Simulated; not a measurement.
# InH3 (triplet): one geometry, many settings at distance In1–H2 = 2.101 Å

What do other methods and options give for InH3 (triplet) at this geometry, and how long do they take?

Program: an electronic-structure code, Gaussian basis. Level of theory: the settings change from run to run. These are calculated values, not measurements.

32 further runs of the same task are left out: 6 for a known fault of the program, 20 that didn't finish, 6 set aside as unsound or not needed.

### 1 The system

The geometry derives from a PBE0/def2-TZVP stationary point (not a proven minimum). One bond is set to the value named and the two fragments are kept rigid. No spin-orbit coupling is included. Elements past krypton take def2 core potentials.

4 atoms, charge 0, spin multiplicity 3.

Atoms are counted from 1 here; the program's logs count them from 0.

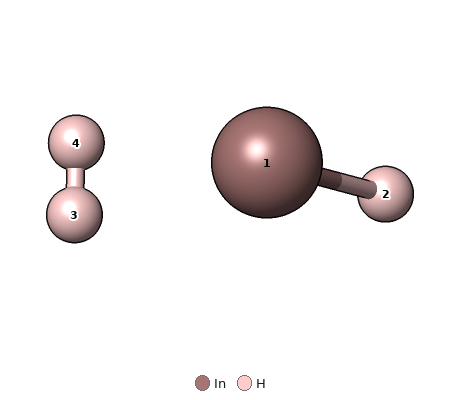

The geometry (indium brown, hydrogen pink); atoms are numbered from 1 in the order of the file.

### 2 MP2 on UHF/def2-SVP

The input, in.yaml:

```yaml
crystal:
  periodic: [false, false, false]
  atoms:
    - {symbol: In, position_ang: [0.000000, 0.019928, -0.038062]}
    - {symbol: H, position_ang: [0.000000, -2.061735, -0.322456]}
    - {symbol: H, position_ang: [0.384545, -0.104146, 2.329142]}
    - {symbol: H, position_ang: [-0.384545, -0.104146, 2.329142]}
basis:
  gaussian: {orbitals: def2-SVP}
magnetization: {spin_polarized: true, initial_magnetization: 2}
correlation: {method: mp2, electrons: all}
```

On the command line:

```sh
> dft run in.yaml --threads 1 --pin off --events-out ev --progress --plain --max-ram 2393MiB
```

The log of the run:

```text
Functional definition: HF
  name "HF"
  cite "Fock, Z. Phys. 61, 126 (1930) doi:10.1007/BF01340294"
  parent pbe
  exchange = exact_x
  correlation = 0
494 factors; integrals over basis functions are off by at most 6.3e-4 eV
mean field evaluation 1: about -5191.9964 eV, gradient 6.3e0 eV
mean field evaluation 2: about -5192.0221 eV, gradient 6.3e0 eV
mean field evaluation 4: about -5192.8510 eV, gradient 1.0e0 eV
mean field evaluation 8: about -5192.8828 eV, gradient 8.4e-4 eV
mean field evaluation 16: about -5192.8803 eV, gradient 2.8e-1 eV
mean field -5192.88283071 eV, -190.8349241663 hartree, gradient 2.6e-6 eV, S^2 2.072069; 2 other end points of the search recorded, 0 dependent functions left out
reference -5192.88283071 eV, -190.8349241663 hartree; 13, 11 occupied and 28, 30 virtual orbitals, 494 factors
second order -2.72035686 eV of doubles, -0.00000000 eV of singles
Total energy: -5195.60318757 eV, -190.9348954370 hartree
```

Wall time 1.8 s (1 thread of AMD EPYC, shared host).

From the report: ⟨S²⟩ of the determinant 2.072 (pure triplet: 2.00).

### 3 CCSD(T) on UHF/def2-mTZVP

in.yaml, as its differences from that of step 2:

```diff
@@ -8,4 +8,6 @@
 basis:
-  gaussian: {orbitals: def2-SVP}
+  gaussian: {orbitals: def2-mTZVP}
 magnetization: {spin_polarized: true, initial_magnetization: 2}
-correlation: {method: mp2, electrons: all}
+correlation: {method: ccsd_t, electrons: outside_noble_gas}
+scf: {omitted_lower_state_checks: [cluster_reference]}
+output: {forces: true}
```

The command is unchanged.

The log of the run:

```text
Functional definition: HF
  name "HF"
  cite "Fock, Z. Phys. 61, 126 (1930) doi:10.1007/BF01340294"
  parent pbe
  exchange = exact_x
  correlation = 0
these checks for a lower state are left out or cut short: cluster_reference
546 factors; integrals over basis functions are off by at most 1.4e-3 eV
mean field evaluation 1: about -5191.8757 eV, gradient 6.4e0 eV
mean field evaluation 2: about -5191.9136 eV, gradient 6.4e0 eV
mean field evaluation 4: about -5192.8441 eV, gradient 1.4e0 eV
mean field evaluation 8: about -5192.8905 eV, gradient 1.5e-1 eV
mean field evaluation 16: about -5192.7835 eV, gradient 1.4e0 eV
mean field -5192.89150783 eV, -190.8352430444 hartree, gradient 3.2e-6 eV, S^2 2.076283; 2 other end points of the search recorded, 0 dependent functions left out
9 core orbitals not correlated: weight in the atoms' cores, before any rotation towards them, 0.998 or more for the frozen orbitals, at most 0.002 for the correlated occupied ones
reference -5192.89150783 eV, -190.8352430444 hartree; 4, 2 occupied and 32, 34 virtual orbitals, 546 factors
second order -1.30072638 eV of doubles, -0.00000000 eV of singles
cycle   1  -1.67072133 eV  change   -3.7e-1 eV  update   6.8e-2
cycle   2  -1.92547984 eV  change   -2.5e-1 eV  update   3.7e-2
cycle   3  -1.95195246 eV  change   -2.6e-2 eV  update   1.4e-2
cycle   4  -1.96352756 eV  change   -1.2e-2 eV  update   5.0e-3
cycle   5  -1.96283840 eV  change    6.9e-4 eV  update   2.1e-3
cycle   6  -1.96310639 eV  change   -2.7e-4 eV  update   1.2e-3
cycle   7  -1.96451736 eV  change   -1.4e-3 eV  update   5.5e-4
cycle   8  -1.96417326 eV  change    3.4e-4 eV  update   2.3e-4
cycle   9  -1.96408337 eV  change    9.0e-5 eV  update   9.1e-5
cycle  10  -1.96414374 eV  change   -6.0e-5 eV  update   3.4e-5
cycle  11  -1.96415012 eV  change   -6.4e-6 eV  update   1.2e-5
cycle  12  -1.96414111 eV  change    9.0e-6 eV  update   4.3e-6
cycle  13  -1.96413948 eV  change    1.6e-6 eV  update   9.7e-7
cycle  14  -1.96414013 eV  change   -6.5e-7 eV  update   3.7e-7
perturbative correction -0.03411445 eV, -0.0012536828 hartree
the calculation of the forces begins
Total energy: -5194.88976241 eV, -190.9086775456 hartree
Atom 0 at     0.000000     0.019928    -0.038062 Å, force     0.000000    -0.983672    -0.620163 eV/Å
Atom 1 at     0.000000    -2.061735    -0.322456 Å, force    -0.000000     1.017969     0.150054 eV/Å
Atom 2 at     0.384545    -0.104146     2.329142 Å, force    -0.250856    -0.017148     0.235055 eV/Å
Atom 3 at    -0.384545    -0.104146     2.329142 Å, force     0.250856    -0.017148     0.235055 eV/Å
Dipole moment:    -0.000000     0.119651     0.133020 e Å
Checks for a lower state left out: cluster_reference
```

Wall time 7.5 s (1 thread of AMD EPYC, shared host).

From the report: ⟨S²⟩ of the determinant 2.076 (pure triplet: 2.00); correlation -1.9983 eV; T1 0.029; largest double amplitude 0.08.

### 4 NEVPT2(6,7)/def2-SVP

The input, in.yaml:

```yaml
crystal:
  periodic: [false, false, false]
  atoms:
    - {symbol: In, position_ang: [0.000000, 0.019928, -0.038062]}
    - {symbol: H, position_ang: [0.000000, -2.061735, -0.322456]}
    - {symbol: H, position_ang: [0.384545, -0.104146, 2.329142]}
    - {symbol: H, position_ang: [-0.384545, -0.104146, 2.329142]}
basis:
  gaussian: {orbitals: def2-SVP}
magnetization: {spin_polarized: false, initial_magnetization: 2}
correlation: {method: sc_nevpt2, electrons: outside_noble_gas, active_space: {window: {electrons: 6, orbitals: 7}}}
scf: {lower_state_search: light}
output: {forces: true}
```

Launched as before.

The log of the run:

```text
Functional definition: HF
  name "HF"
  cite "Fock, Z. Phys. 61, 126 (1930) doi:10.1007/BF01340294"
  parent pbe
  exchange = exact_x
  correlation = 0
494 factors; integrals over basis functions are off by at most 6.3e-4 eV
mean field evaluation 1: about -5191.9865 eV, gradient 6.8e0 eV
mean field evaluation 2: about -5192.0101 eV, gradient 6.8e0 eV
mean field evaluation 4: about -5192.5528 eV, gradient 9.4e-1 eV
mean field evaluation 8: about -5192.5761 eV, gradient 4.2e-1 eV
mean field evaluation 16: about -5192.6185 eV, gradient 8.8e-5 eV
mean field -5192.61845392 eV, -190.8252084985 hartree, gradient 2.7e-6 eV, S^2 2.000000; 2 other end points of the search recorded, 0 dependent functions left out
reference -5192.61845392 eV, -190.8252084985 hartree; 13, 11 occupied and 28, 30 virtual orbitals, 494 factors
state -5194.02960345 eV, -190.8770672870 hartree
state -5194.02960345 eV, -190.8770672870 hartree; corrected -5194.76723541 eV, -190.9041747615 hartree
state -5193.99240586 eV, -190.8757003008 hartree
state -5193.99240586 eV, -190.8757003008 hartree; corrected -5194.80948263 eV, -190.9057273182 hartree
state -5193.99240586 eV, -190.8757003008 hartree; corrected -5194.80948263 eV, -190.9057273182 hartree
the calculation of the forces begins
WARN: the results are in doubt because another end's mean lies 0.037 eV lower, and its corrected mean 0.042 eV higher
Total energy: -5194.80948263 eV, -190.9057273182 hartree
Atom 0 at     0.000000     0.019928    -0.038062 Å, force    -0.000000    -1.181983    -0.476598 eV/Å
Atom 1 at     0.000000    -2.061735    -0.322456 Å, force     0.000000     1.203314     0.170402 eV/Å
Atom 2 at     0.384545    -0.104146     2.329142 Å, force     0.263128    -0.010665     0.153098 eV/Å
Atom 3 at    -0.384545    -0.104146     2.329142 Å, force    -0.263128    -0.010665     0.153098 eV/Å
Dipole moment:     0.000000     0.152766     0.167032 e Å
In doubt: another end's mean lies 0.037 eV lower, and its corrected mean 0.042 eV higher
```

Run time: 15 s. Hardware: 1 thread of AMD EPYC, shared host.

From the report: 600 determinants; active occupations 1.98, 1.93, 1.00, 1.00, 0.06, 0.02, 0.02. Mind the lines of doubt at the end of the log.

### 5 CCSD on UHF/def2-SVPD

The input, in.yaml:

```yaml
crystal:
  periodic: [false, false, false]
  atoms:
    - {symbol: In, position_ang: [0.000000, 0.019928, -0.038062]}
    - {symbol: H, position_ang: [0.000000, -2.061735, -0.322456]}
    - {symbol: H, position_ang: [0.384545, -0.104146, 2.329142]}
    - {symbol: H, position_ang: [-0.384545, -0.104146, 2.329142]}
basis:
  gaussian: {orbitals: def2-SVPD}
magnetization: {spin_polarized: true, initial_magnetization: 2}
correlation: {method: ccsd, electrons: outside_noble_gas, diis_vectors: 12}
scf: {lower_state_search: off}
output: {forces: true}
```

The command is unchanged.

The log of the run:

```text
Functional definition: HF
  name "HF"
  cite "Fock, Z. Phys. 61, 126 (1930) doi:10.1007/BF01340294"
  parent pbe
  exchange = exact_x
  correlation = 0
these checks for a lower state are left out or cut short: starts, cluster_reference, orbital_swaps, neighbouring_geometries, increment
665 factors; integrals over basis functions are off by at most 3.1e-4 eV
mean field evaluation 1: about -5192.0116 eV, gradient 6.3e0 eV
mean field evaluation 2: about -5192.0167 eV, gradient 6.3e0 eV
mean field evaluation 4: about -5192.8733 eV, gradient 1.1e0 eV
mean field evaluation 8: about -5192.9094 eV, gradient 1.3e-1 eV
mean field -5192.91034265 eV, -190.8359352115 hartree, gradient 1.5e-6 eV, S^2 2.073365; 0 other end points of the search recorded, 0 dependent functions left out
9 core orbitals not correlated: weight in the atoms' cores, before any rotation towards them, 0.998 or more for the frozen orbitals, at most 0.002 for the correlated occupied ones
reference -5192.91034265 eV, -190.8359352115 hartree; 4, 2 occupied and 43, 45 virtual orbitals, 665 factors
second order -1.69119973 eV of doubles, -0.00000000 eV of singles
cycle   1  -2.10691735 eV  change   -4.2e-1 eV  update   6.7e-2
cycle   2  -2.34880882 eV  change   -2.4e-1 eV  update   3.6e-2
cycle   3  -2.37669253 eV  change   -2.8e-2 eV  update   1.5e-2
cycle   4  -2.38680838 eV  change   -1.0e-2 eV  update   5.0e-3
cycle   5  -2.38630777 eV  change    5.0e-4 eV  update   2.2e-3
cycle   6  -2.38685999 eV  change   -5.5e-4 eV  update   1.2e-3
cycle   7  -2.38788526 eV  change   -1.0e-3 eV  update   5.6e-4
cycle   8  -2.38767194 eV  change    2.1e-4 eV  update   2.3e-4
cycle   9  -2.38756613 eV  change    1.1e-4 eV  update   9.1e-5
cycle  10  -2.38763169 eV  change   -6.6e-5 eV  update   3.3e-5
cycle  11  -2.38762350 eV  change    8.2e-6 eV  update   1.2e-5
cycle  12  -2.38761394 eV  change    9.6e-6 eV  update   4.2e-6
cycle  13  -2.38761738 eV  change   -3.4e-6 eV  update   1.2e-6
cycle  14  -2.38761708 eV  change    3.0e-7 eV  update   4.1e-7
the calculation of the forces begins
mean field evaluation 16: about -5192.9031 eV, gradient 6.4e-2 eV
Total energy: -5195.29795974 eV, -190.9236785209 hartree
Atom 0 at     0.000000     0.019928    -0.038062 Å, force    -0.000000    -1.181818    -0.497647 eV/Å
Atom 1 at     0.000000    -2.061735    -0.322456 Å, force     0.000000     1.205413     0.172110 eV/Å
Atom 2 at     0.384545    -0.104146     2.329142 Å, force     0.166490    -0.011797     0.162769 eV/Å
Atom 3 at    -0.384545    -0.104146     2.329142 Å, force    -0.166490    -0.011797     0.162769 eV/Å
Dipole moment:    -0.000000     0.173575     0.118409 e Å
Checks for a lower state left out: starts, cluster_reference, orbital_swaps, neighbouring_geometries, increment
```

Wall time 11 s (1 thread of AMD EPYC, shared host).

From the report: ⟨S²⟩ of the determinant 2.073 (pure triplet: 2.00); correlation -2.3876 eV; T1 0.030; largest double amplitude 0.07.

(Continued in part 2 of 2.)
